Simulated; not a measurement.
## V_Si (+2) in a 54-atom cell of Si (Fd-3m)

Aim: the structure, spin and electronic states of V_Si in Si (Fd-3m) with charge +2. The model is a cell of 54 host atoms with 1 Si taken out.

Main program and level: unnamed code; plane-wave PAW DFT, PBEsol; relaxation and single points of a defect supercell at fixed charge in a uniform background.

**1. Set-up**

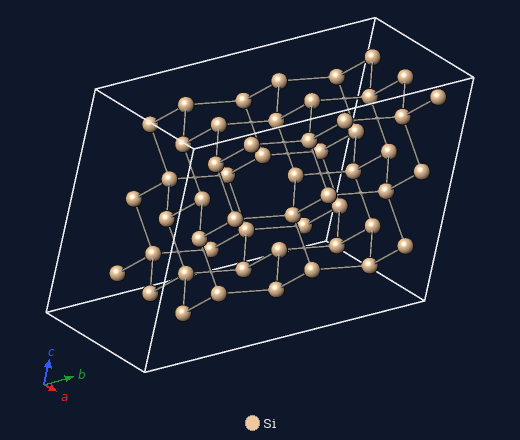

The cell as given, slightly off an axis (silicon light orange).

The cell holds 53 atoms: 53 Si. Cell: a = 11.527 Å, b = 11.527 Å, c = 11.527 Å, α = 60.0°, β = 60.0°, γ = 60.0°. It derives from Si (space group Fd-3m). Nearest the centre at fractional (0.500, 0.500, 0.500): Si25 at 2.35 Å, Si21 at 2.35 Å, Si9 at 2.35 Å, Si27 at 2.35 Å, Si39 at 3.84 Å, Si45 at 3.84 Å, Si33 at 3.84 Å, Si31 at 3.84 Å. The cell carries charge +2.

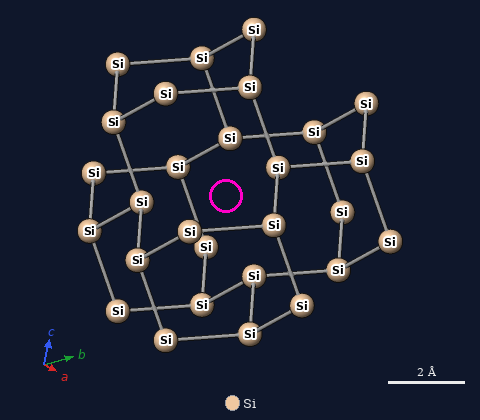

The atoms within 5 Å of the centre. A ring marks the centre wherever it is empty.

Structure file:

```xyz
53
Lattice="0.0000 8.1506 8.1506 8.1506 0.0000 8.1506 8.1506 8.1506 0.0000" Properties=species:S:1:pos:R:3 pbc="T T T"
Si    4.0753    4.0753    4.0753
Si    2.7169    2.7169    2.7169
Si    6.7922    6.7922    4.0753
Si    5.4337    5.4337    2.7169
Si    9.5090    9.5090    4.0753
Si    8.1506    8.1506    2.7169
Si    6.7922    4.0753    6.7922
Si    5.4337    2.7169    5.4337
Si    9.5090    6.7922    6.7922
Si    8.1506    5.4337    5.4337
Si   12.2259    9.5090    6.7922
Si   10.8674    8.1506    5.4337
Si    9.5090    4.0753    9.5090
Si    8.1506    2.7169    8.1506
Si   12.2259    6.7922    9.5090
Si   10.8674    5.4337    8.1506
Si   14.9427    9.5090    9.5090
Si   13.5843    8.1506    8.1506
Si    4.0753    6.7922    6.7922
Si    2.7169    5.4337    5.4337
Si    6.7922    9.5090    6.7922
Si    5.4337    8.1506    5.4337
Si    9.5090   12.2259    6.7922
Si    8.1506   10.8674    5.4337
Si    6.7922    6.7922    9.5090
Si    5.4337    5.4337    8.1506
Si    9.5090    9.5090    9.5090
Si   12.2259   12.2259    9.5090
Si   10.8674   10.8674    8.1506
Si    9.5090    6.7922   12.2259
Si    8.1506    5.4337   10.8674
Si   12.2259    9.5090   12.2259
Si   10.8674    8.1506   10.8674
Si   14.9427   12.2259   12.2259
Si   13.5843   10.8674   10.8674
Si    4.0753    9.5090    9.5090
Si    2.7169    8.1506    8.1506
Si    6.7922   12.2259    9.5090
Si    5.4337   10.8674    8.1506
Si    9.5090   14.9427    9.5090
Si    8.1506   13.5843    8.1506
Si    6.7922    9.5090   12.2259
Si    5.4337    8.1506   10.8674
Si    9.5090   12.2259   12.2259
Si    8.1506   10.8674   10.8674
Si   12.2259   14.9427   12.2259
Si   10.8674   13.5843   10.8674
Si    9.5090    9.5090   14.9427
Si    8.1506    8.1506   13.5843
Si   12.2259   12.2259   14.9427
Si   10.8674   10.8674   13.5843
Si   14.9427   14.9427   14.9427
Si   13.5843   13.5843   13.5843
```

The host's dielectric constants go in as inputs: 13.29 for the electrons alone, 13.29 with the ions, computed on the host (DFPT, PBEsol).

The cell's shortest repeat is 11.5 Å.

Spin is on, and the cell's moment is fixed at 2 μB.

**2. Relaxation, PBEsol**

Each atom starts 0.05 Å or so off its site in a random direction: a symmetric start keeps its symmetry, and would miss off-centre moves and Jahn–Teller distortions. Forces are taken at the zone centre alone. The cell holds 2 electrons fewer than the neutral one, with a uniform background that keeps it neutral on the whole. The moment is locked at 2 μB to get this spin state; other moments, where tried, are runs of their own.

Contents of qp2_M2.relax/input.yaml:

```yaml
crystal:
  lattice:
    - [0.0, 2.71686156, 2.71686156]
    - [2.71686156, 0.0, 2.71686156]
    - [2.71686156, 2.71686156, 0.0]
  atoms:
    - { symbol: Si, position: [0.75, 0.75, 0.75] }
    - { symbol: Si, position: [0.5, 0.5, 0.5] }
  supercell: [3, 3, 3]
  defects: [{ vacancy: 27 }]
total_charge: 2
basis:
  ecutwfc: 420
  xc_grid: 2
hamiltonian:
  xc: pbesol
kpoints:
  mp_grid: { grid: [1, 1, 1] }
magnetization:
  spin_polarized: true
  initial_magnetization: 2
  spin_locking: { lock_magnetization: hard }
scf:
  occupations: { method: fixed }
  max_iter: 60
output:
  forces: true
  charged_corrections: { epsilon: 13.29, static_epsilon: 13.29 }
relax:
  f_tol: 0.02
  max_steps: 80
  random_displacement: { amplitude: 0.05, seed: 6601 }
checkpoint:
  write: "../qp2_M2.relax.run"
  compress: false
  write_wavefunctions: true
  write_every: 100000
```

Started as:

```bash
dft run input.yaml --threads 4 --pin off --max-ram 6594MiB --backend cpu --events-out ev --progress --plain --runs-dir out
```

Numbers of over 12 decimals in the logs are rounded to 6 here.

Output:

```text
[... repeated set-up lines and file paths are left out, and long positions are rounded to six places ...]
Engine: dft, aarch64-unknown-linux-gnu
Pseudopotentials: kind: paw
Pseudopotential: Si, paw, valence charge 4, recommended cutoff 420 eV (normal), Si.paw
Functional definition: PBEsol
  exchange = pbesol_x
  correlation = pbesol_c
Crystal: 53 atoms, lattice volume = 1082.920 Å³
Basis set: ecut = 420 eV, 21187 PW (Γ), exchange–correlation on 160×160×160 points (8 copies of the dense FFT grid, shifted against one another)
Bands: 159, of which v1, the nominal top of the filled ones, is band 105 counted from 1 (104 counted from 0)
Symmetry: 1 space group operations
k-points: 1
Non-local potential: Si, projectors of the file, l = 0: 2, l = 1: 2, l = 2: 2
PAW form: soft (Blöchl's): semilocal exchange-correlation on the pseudo side does not see the compensation charge
PAW frozen core: Si, regenerated for the run's functional, and the local potential with it (the file was generated under x = pbe(κ = 0.804, μ = 0.219515), c = pbe(β = 0.066725))
PAW one-centre angular grid: Si, 110 points (default); XC on 64 Gauss nodes
Initial density: superposition of atomic densities (chi_scale 0.1, normalization cell)
Starting moments: Σ|m| = 2 μB on 53 of 53 sites
Initial wavefunctions: pseudopotential atomic-orbital guess
Functional: x = pbesol(κ = 0.804, μ = 0.123457), c = pbesol(β = 0.046)
SCF iter   1: F=—  HF=-32939.642785 eV  |F-HF|=—  |Δ(HF+E_count)|=         —  Δρ=2.50e-2 (↑2.50e-2 ↓2.48e-2)  dr2=3.00e1  dr2_m=9.41e-3  M=2.000 μB ∫|m|=2.001 μB  β_m=0.30  ethr=3.10e-3  ⟨swp⟩=4.0  Hψ=1110  notcnv=0  defer=96
preconditioner: auto → Resta (q_TF=auto, 2.076 Å⁻¹)  ε∞=5.8  [insulator: Δε(μ)=0.036 eV  Ē_g=7.437 eV  n_scr=168 (ndim 8)  ℏωp=16.4 eV  f_vac=0.000  ε∞_Penn≈5.8]
spin=Collinear: Resta preconditioning applied to the charge; magnetization (m = ρ↑ − ρ↓) channel mixes plain (no charge-response kernel on spin).
SCF iter   2: F=—  HF=-32935.750343 eV  |F-HF|=—  |Δ(HF+E_count)|=    3.89e0  Δρ=1.84e-2 (↑1.84e-2 ↓1.83e-2)  dr2=1.54e1  dr2_m=8.08e-3  M=2.000 μB ∫|m|=2.004 μB  β_m=0.65  ethr=3.10e-3  ⟨swp⟩=2.0  Hψ=344  notcnv=0  defer=96
SCF iter   3: F=—  HF=-32931.600211 eV  |F-HF|=—  |Δ(HF+E_count)|=    4.15e0  Δρ=2.29e-3 (↑2.29e-3 ↓2.08e-3)  dr2=4.03e-1  dr2_m=2.67e-3  M=2.000 μB ∫|m|=2.114 μB  β_m=0.73  ethr=3.10e-3  ⟨swp⟩=3.0  Hψ=456  notcnv=0  defer=96
SCF iter   4: F=—  HF=-32931.631797 eV  |F-HF|=—  |Δ(HF+E_count)|=   3.16e-2  Δρ=1.36e-3 (↑1.36e-3 ↓8.76e-4)  dr2=1.26e-1  dr2_m=2.43e-3  M=2.000 μB ∫|m|=2.123 μB  β_m=0.73  ethr=1.92e-4  ⟨swp⟩=3.5  Hψ=453  notcnv=0  defer=104
SCF iter   5: F=—  HF=-32931.637476 eV  |F-HF|=—  |Δ(HF+E_count)|=   5.68e-3  Δρ=5.47e-4 (↑5.47e-4 ↓4.46e-4)  dr2=1.46e-2  dr2_m=3.74e-4  M=2.000 μB ∫|m|=2.136 μB  β_m=0.84  ethr=6.00e-5  ⟨swp⟩=3.0  Hψ=344  notcnv=0  defer=104
SCF iter   6: F=—  HF=-32931.647700 eV  |F-HF|=—  |Δ(HF+E_count)|=   1.02e-2  Δρ=4.55e-4 (↑4.55e-4 ↓1.93e-4)  dr2=1.49e-2  dr2_m=3.65e-4  M=2.000 μB ∫|m|=2.145 μB  β_m=0.72  ethr=6.94e-6  ⟨swp⟩=2.5  Hψ=401  notcnv=0  defer=104
SCF iter   7: F=—  HF=-32931.647479 eV  |F-HF|=—  |Δ(HF+E_count)|=   2.21e-4  Δρ=8.16e-5 (↑8.16e-5 ↓6.92e-5)  dr2=2.49e-4  dr2_m=2.34e-5  M=2.000 μB ∫|m|=2.149 μB  β_m=0.79  ethr=6.94e-6  ⟨swp⟩=2.0  Hψ=284  notcnv=0  defer=104
SCF iter   8: F=—  HF=-32931.648119 eV  |F-HF|=—  |Δ(HF+E_count)|=   6.40e-4  Δρ=4.08e-5 (↑4.08e-5 ↓2.38e-5)  dr2=3.18e-5  dr2_m=7.26e-6  M=2.000 μB ∫|m|=2.152 μB  β_m=0.86  ethr=1.18e-7  ⟨swp⟩=2.0  Hψ=528  notcnv=0  defer=98
SCF iter   9: F=—  HF=-32931.648147 eV  |F-HF|=—  |Δ(HF+E_count)|=   2.79e-5  Δρ=2.73e-5 (↑2.73e-5 ↓1.06e-5)  dr2=1.88e-5  dr2_m=2.94e-6  M=2.000 μB ∫|m|=2.155 μB  β_m=0.93  ethr=4.76e-9  ⟨swp⟩=4.0  Hψ=869  notcnv=0
SCF iter  10: F=—  HF=-32931.648154 eV  |F-HF|=—  |Δ(HF+E_count)|=   7.26e-6  Δρ=1.45e-5 (↑1.45e-5 ↓3.82e-6)  dr2=5.76e-6  dr2_m=6.67e-7  M=2.000 μB ∫|m|=2.156 μB  β_m=0.96  ethr=4.76e-9  ⟨swp⟩=2.0  Hψ=931  notcnv=0
SCF iter  11: F=—  HF=-32931.648156 eV  |F-HF|=—  |Δ(HF+E_count)|=   1.78e-6  Δρ=5.03e-6 (↑5.03e-6 ↓3.13e-6)  dr2=9.11e-7  dr2_m=1.17e-7  M=2.000 μB ∫|m|=2.156 μB  β_m=0.98  ethr=2.74e-9  ⟨swp⟩=3.5  Hψ=777  notcnv=0
SCF iter  12: F=—  HF=-32931.648156 eV  |F-HF|=—  |Δ(HF+E_count)|=   1.89e-7  Δρ=3.02e-6 (↑3.02e-6 ↓1.29e-6)  dr2=2.58e-7  dr2_m=3.68e-8  M=2.000 μB ∫|m|=2.156 μB  β_m=0.99  ethr=4.34e-10  ⟨swp⟩=3.0  Hψ=656  notcnv=0
SCF iter  13: F=-32931.648156 eV  HF=-32931.648156 eV  |F-HF|=5.45e-8  |Δ(HF+E_count)|=   1.04e-7  Δρ=1.45e-6 (↑1.45e-6 ↓7.49e-7)  dr2=8.59e-8  dr2_m=8.97e-9  M=2.000 μB ∫|m|=2.157 μB  ethr=1.23e-10  ⟨swp⟩=3.0  Hψ=618  notcnv=0
SCF 1 converged in 13 iterations: F = -32931.648156 eV  dr2 = 8.59e-8
  greatest PAW one-centre occupation: 0.662 electrons in one spin orbital (limit 2), on the Si atom at site 8 (counted from 0), in its partial waves of l = 0
relax step   1: F+E_penalty+E_count = -32931.64815579 eV  Δ(F+E_penalty+E_count) = +0.000e0 eV  max|allowed force component| = 9.534e-1 eV/Å  Δτ_max = 0.0000 Å  (13 SCF iters, dr2 threshold 1.00e-5 eV, accepted)
[... the SCF cycles and remarks between the steps are left out from here to the last step ...]
relax step   2: F+E_penalty+E_count = -32932.53473976 eV  Δ(F+E_penalty+E_count) = -8.866e-1 eV  max|allowed force component| = 4.264e-1 eV/Å  Δτ_max = 0.1405 Å  (9 SCF iters, dr2 threshold 5.68e-5 eV, accepted)
relax step   3: F+E_penalty+E_count = -32932.67652536 eV  Δ(F+E_penalty+E_count) = -1.418e-1 eV  max|allowed force component| = 1.890e-1 eV/Å  Δτ_max = 0.2000 Å  (8 SCF iters, dr2 threshold 1.14e-5 eV, accepted)
relax step   4: F+E_penalty+E_count = -32932.73093462 eV  Δ(F+E_penalty+E_count) = -5.441e-2 eV  max|allowed force component| = 1.295e-1 eV/Å  Δτ_max = 0.1895 Å  (7 SCF iters, dr2 threshold 7.02e-6 eV, accepted)
relax step   5: F+E_penalty+E_count = -32932.74630726 eV  Δ(F+E_penalty+E_count) = -1.537e-2 eV  max|allowed force component| = 9.544e-2 eV/Å  Δτ_max = 0.1314 Å  (7 SCF iters, dr2 threshold 3.29e-6 eV, accepted)
relax step   6: F+E_penalty+E_count = -32932.75222752 eV  Δ(F+E_penalty+E_count) = -5.920e-3 eV  max|allowed force component| = 3.555e-2 eV/Å  Δτ_max = 0.0574 Å  (6 SCF iters, dr2 threshold 4.27e-6 eV, accepted)
relax step   7: F+E_penalty+E_count = -32932.74539416 eV  Δ(F+E_penalty+E_count) = +6.833e-3 eV  max|allowed force component| = 6.353e-2 eV/Å  Δτ_max = 0.0469 Å  (8 SCF iters, rejected (line search))
relax step   8: F+E_penalty+E_count = -32932.75395833 eV  Δ(F+E_penalty+E_count) = -1.731e-3 eV  max|allowed force component| = 2.504e-2 eV/Å  Δτ_max = 0.0115 Å  (8 SCF iters, accepted)
relax step   9: F+E_penalty+E_count = -32932.75359870 eV  Δ(F+E_penalty+E_count) = +3.596e-4 eV  max|allowed force component| = 3.668e-2 eV/Å  Δτ_max = 0.0147 Å  (6 SCF iters, rejected (line search))
SCF iter   1: F=—  HF=-32932.754094 eV  |F-HF|=—  |Δ(HF+E_count)|=         —  Δρ=1.11e-4 (↑1.09e-4 ↓1.11e-4)  dr2=7.66e-4  dr2_m=1.55e-6  M=2.000 μB ∫|m|=2.092 μB  β_m=0.30  ethr=3.18e-6  ⟨swp⟩=5.0  Hψ=836  notcnv=0  defer=104
SCF iter   2: F=—  HF=-32932.753978 eV  |F-HF|=—  |Δ(HF+E_count)|=   1.16e-4  Δρ=7.69e-5 (↑7.57e-5 ↓7.69e-5)  dr2=2.88e-4  dr2_m=8.47e-7  M=2.000 μB ∫|m|=2.092 μB  β_m=0.57  ethr=3.65e-7  ⟨swp⟩=1.0  Hψ=334  notcnv=0  defer=104
SCF iter   3: F=—  HF=-32932.753912 eV  |F-HF|=—  |Δ(HF+E_count)|=   6.63e-5  Δρ=1.63e-5 (↑1.61e-5 ↓1.63e-5)  dr2=1.08e-5  dr2_m=7.28e-8  M=2.000 μB ∫|m|=2.092 μB  β_m=0.73  ethr=1.37e-7  ⟨swp⟩=2.0  Hψ=349  notcnv=0  defer=93
SCF iter   4: F=—  HF=-32932.754329 eV  |F-HF|=—  |Δ(HF+E_count)|=   4.16e-4  Δρ=2.48e-6 (↑2.48e-6 ↓2.28e-6)  dr2=4.23e-7  dr2_m=5.72e-9  M=2.000 μB ∫|m|=2.092 μB  β_m=0.85  ethr=5.14e-9  ⟨swp⟩=2.0  Hψ=389  notcnv=0  defer=93
iter 5 did not close the SCF: its close was put off for a magnetic moment that had not settled (scf_convergence_deferred on its scf_iter line)
SCF iter   5: F=-32932.754329 eV  HF=-32932.754329 eV  |F-HF|=2.22e-8  |Δ(HF+E_count)|=   8.59e-8  Δρ=7.55e-7 (↑7.33e-7 ↓7.55e-7)  dr2=7.07e-8  dr2_m=4.21e-10  M=2.000 μB ∫|m|=2.092 μB  β_m=0.92  ethr=4.76e-11  ⟨swp⟩=4.0  Hψ=878  notcnv=0
SCF iter   6: F=-32932.754329 eV  HF=-32932.754329 eV  |F-HF|=1.37e-9  |Δ(HF+E_count)|=   9.89e-9  Δρ=2.70e-7 (↑2.70e-7 ↓2.45e-7)  dr2=8.23e-9  dr2_m=4.41e-11  M=2.000 μB ∫|m|=2.092 μB  ethr=3.37e-11  ⟨swp⟩=2.0  Hψ=850  notcnv=0
SCF 10 converged in 6 iterations: F = -32932.754329 eV  dr2 = 8.23e-9
relax step  10: F+E_penalty+E_count = -32932.75432879 eV  Δ(F+E_penalty+E_count) = -3.705e-4 eV  max|allowed force component| = 3.402e-3 eV/Å  Δτ_max = 0.0042 Å  (6 SCF iters, accepted)
NSCF: frozen V_eff on 1 k-points
the band table was solved once a step of the walk had ended and its energy, with any forces and stress, was formed, with the checks that follow a solve (1873 applications of the Hamiltonian). They found nothing against the state; [...]
SCF converged after 6 iterations
Stability checked in part: among states of this total moment the steps that led to this state did not find it unstable. No probe was made; neither looks for a lower state of another moment (fixed_total_moment; see scf.lower_state_search)
Magnetization: 2.0000 μB (106.0000 up, 104.0000 down)
Absolute magnetization: 2.0948 μB (∫|ρ↑−ρ↓|, with the PAW one-centre terms)
Spin contamination: 0.0036 ħ² per cell (⟨S²⟩ above its minimum at these occupations)
Per-site moments (μB) at R_I (Å): [(0.021678, 0.967763), (0.010563, 0.965426), (0.015346, 0.965403), [... 50 left out ...]
Free energy (F): -32932.754329 eV
Harris-Foulkes:  -32932.754329 eV  (|F-HF|=1.37e-9)
Internal energy: -32932.754329 eV  (E = F + TS)
E sigma→0 (E₀):  -32932.754329 eV
Fermi energy:    6.080719 (↑ 6.263683, ↓ 5.755343) eV
--- Per-component energies (eV) ---
  E_band       = 207.953289
  E_kinetic    = 2140.075035
  E_local      = -1682.845198  (includes V_loc(G=0)·N_el)
  E_nonlocal   = 1368.353580
  E_hartree    = 485.840683
  E_xc         = -2875.422665
  E_vxc        = -2453.928989  (∫ρ·V_xc dr)
  E_paw        = -26448.469584  (= ΣΔE_a)
  E_vpaw       = -135.383610  (= ΣTr[D̂ρ^β])
  E_aug_tail   = 0.000302  (compensation charges beyond the density's cutoff)
  E_ewald      = -5921.959196
  E_core_change = 1.672715  (= ΣΔE_core)
  E_smearing   = -0.000000  (= −TS)
  E_closure    = -0.000000  (closes the sum)
  E_deformation_potential = 24.631532  (in the stress; not in F)
  Σ components = -32932.754329   (vs F -32932.754329, Δ=0.00e0)
--- Forces (eV/Å), atoms counted from 1 ---
  atom   1  Si    -0.00081830     0.00044522     0.00287522
  atom   2  Si     0.00026220    -0.00011811    -0.00299721
  [... 6 atoms left out ...]
  atom   9  Si     0.00059174     0.00085473    -0.00085150
  [... 2 atoms left out ...]
  atom  12  Si    -0.00209763    -0.00136578     0.00147533
  [... 8 atoms left out ...]
  atom  21  Si     0.00042492    -0.00047334     0.00032287
  atom  22  Si    -0.00026024     0.00240488     0.00057430
  [... 2 atoms left out ...]
  atom  25  Si     0.00099845     0.00018072     0.00086611
  atom  26  Si     0.00219432     0.00171851     0.00101838
  atom  27  Si    -0.00016286    -0.00150727     0.00013780
  [... 1 atom left out ...]
  atom  29  Si    -0.00112980    -0.00093084     0.00104726
  [... 1 atom left out ...]
  atom  31  Si    -0.00313535     0.00072990    -0.00114477
  [... 1 atom left out ...]
  atom  33  Si    -0.00163616     0.00340146    -0.00047397
  [... 20 atoms left out ...]
  max |Σ_I F_I| component: 1.31e-5 eV/Å
--- Charged-cell corrections in eV (Makov–Payne, q = +2.000 e, ε = 13.290) ---
  F (periodic)     = -32932.754329  (uncorrected; the corrections below are reported, never added to it)
  E_corr1          = +0.609487  (monopole, q²α_M/2εL)
  F Makov-Payne    = -32932.144842  (F + E_corr1; no measured alignment; for a localised charge, not one spread in a band: unchecked)
  no potential alignment in this run, which stands beside a crystal: run the host's input off dft write-host-input, and read the two finished runs by dft place-levels (neither reads a slab, a wire or a sheet, whose cell leaves a vacuum)
--- Band table (eV) ---
  k-point 0 ↑: bands = ["-5.9528", "-4.7300", "-4.6212", "-4.6211", [... 151 left out ...] "9.9017", "10.2373", "10.3319", "10.3322"]
  k-point 0 ↓: bands = ["-5.9128", "-4.6562", "-4.5875", "-4.5873", [... 151 left out ...] "9.9297", "10.2785", "10.3929", "10.3931"]
--- Relaxed structure (10 steps of the walk, 8 accepted, 0 SCFs on fresh bases) ---
  F+E_penalty+E_count = -32932.75432879 eV   max|allowed force component| = 3.402e-3 eV/Å
  atoms:
    - { symbol: Si, position: [0.251903, 0.249792, 0.249557] }
    - { symbol: Si, position: [0.170575, 0.165873, 0.165529] }
    [... 6 atoms left out ...]
    - { symbol: Si, position: [0.171664, 0.609885, 0.609625] }
    [... 2 atoms left out ...]
    - { symbol: Si, position: [0.165567, 0.496737, 0.842051] }
    [... 8 atoms left out ...]
    - { symbol: Si, position: [0.590504, 0.236600, 0.586857] }
    - { symbol: Si, position: [0.500340, 0.168191, 0.498912] }
    [... 2 atoms left out ...]
    - { symbol: Si, position: [0.590448, 0.587073, 0.236440] }
    - { symbol: Si, position: [0.500349, 0.499141, 0.167935] }
    - { symbol: Si, position: [0.590491, 0.587094, 0.586857] }
    [... 1 atom left out ...]
    - { symbol: Si, position: [0.500337, 0.499151, 0.833377] }
    [... 1 atom left out ...]
    - { symbol: Si, position: [0.500356, 0.833622, 0.167971] }
    [... 1 atom left out ...]
    - { symbol: Si, position: [0.500351, 0.833635, 0.498882] }
    [... 20 atoms left out ...]
```

Elapsed: 72 s, on 4 threads of Arm Neoverse V2, shared host; peak memory 1.4 GiB; 4.7 min of CPU time.

Step by step:

| step | energy less that of the first step (eV) | largest force component (eV/Å) |
| --- | --- | --- |
| 1 | 0.0000 | 0.9534 |
| 2 | -0.8866 | 0.4264 |
| 3 | -1.0284 | 0.1890 |
| 4 | -1.0828 | 0.1295 |
| 5 | -1.0982 | 0.0954 |
| 6 | -1.1041 | 0.0356 |
| 7 | -1.0972 | 0.0635 |
| 8 | -1.1058 | 0.0250 |
| 9 | -1.1054 | 0.0367 |
| 10 | -1.1062 | 0.0034 |

Relaxation steps 7, 9 were tried and not accepted.

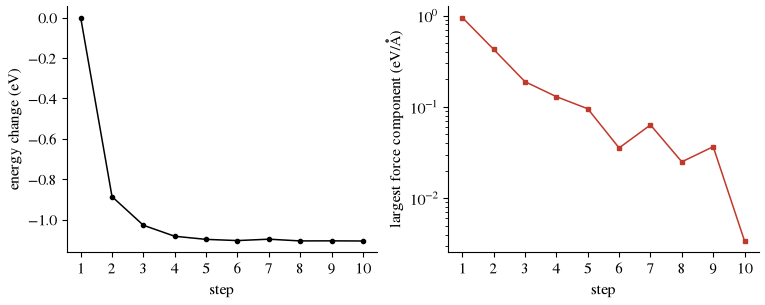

Energy and largest force along the relaxation.

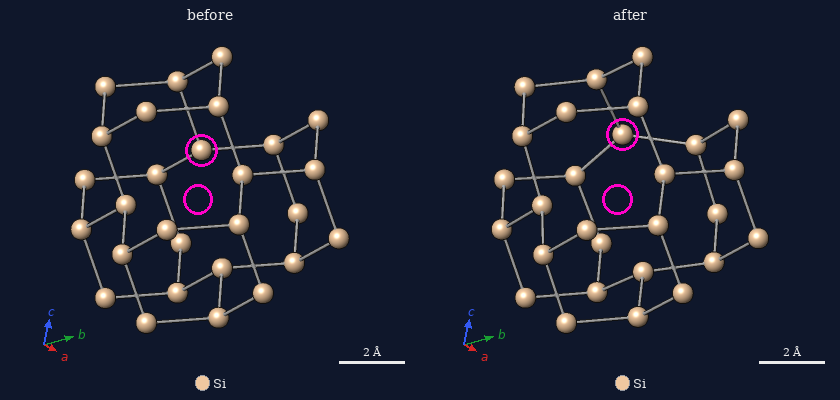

Before and after: the atoms that start within 5 Å of the centre. Si9, which moves most, is ringed if it is among them. A ring with no atom in it marks the empty centre.

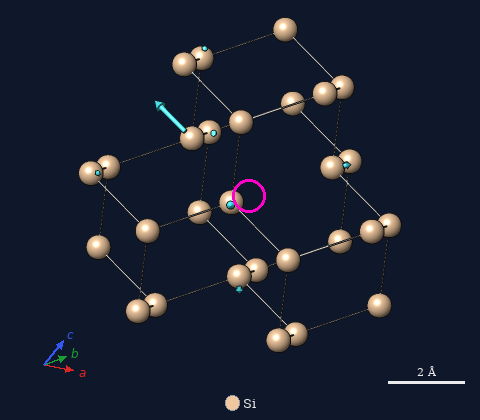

Displacements in the relaxation from the typed sites near the centre, exaggerated, the mean shift taken out; the longest in the cell stands for 0.74 Å. A ring marks the centre wherever it is empty.

The atoms that moved most (Å, from the sites as typed, ahead of the random displacement, the mean shift of all atoms taken out):

| atom | dx | dy | dz | length |
| --- | --- | --- | --- | --- |
| Si9 | 0.426 | -0.426 | -0.426 | 0.737 |
| Si21 | -0.086 | 0.086 | -0.054 | 0.133 |
| Si27 | 0.054 | 0.085 | 0.085 | 0.132 |
| Si25 | -0.085 | -0.054 | 0.085 | 0.132 |
| Si12 | 0.039 | 0.060 | -0.039 | 0.082 |
| Si10 | -0.061 | -0.039 | -0.039 | 0.082 |
| Si16 | 0.038 | -0.038 | 0.061 | 0.082 |
| Si20 | -0.023 | 0.023 | 0.024 | 0.041 |

The largest force component ends at 0.0034 eV/Å, within the tolerance of 0.02 eV/Å. The energy fell by 1.11 eV, counted from the randomly displaced start.

Neighbours of the ideal centre at the end:

| atom | distance (Å) |
| --- | --- |
| Si21 | 2.479 |
| Si25 | 2.481 |
| Si27 | 2.489 |
| Si9 | 3.090 |
| Si22 | 3.829 |
| Si26 | 3.831 |
| Si24 | 3.834 |
| Si31 | 3.836 |
| Si39 | 3.839 |
| Si43 | 3.839 |
| Si29 | 3.840 |
| Si33 | 3.841 |
| Si45 | 3.844 |
| Si10 | 3.894 |

(Continued in part 2 of 2.)

[Logs are printed without paths, hosts, clocks, repeated set-up lines and the standing remarks that a program may print on its own settings, such as how far it seeks lower states.]

[Hosts, paths, dates, database ids (printed as entryN), source tags and the programs' standing remarks are cut or masked in the printed files.]

[A defect's name tells the site on which it was built; relaxed atoms can leave that site.]

[For some hosts the program warned that the k-mesh of the response run may be too coarse for force constants and the static dielectric constant; such warnings are not shown here.]
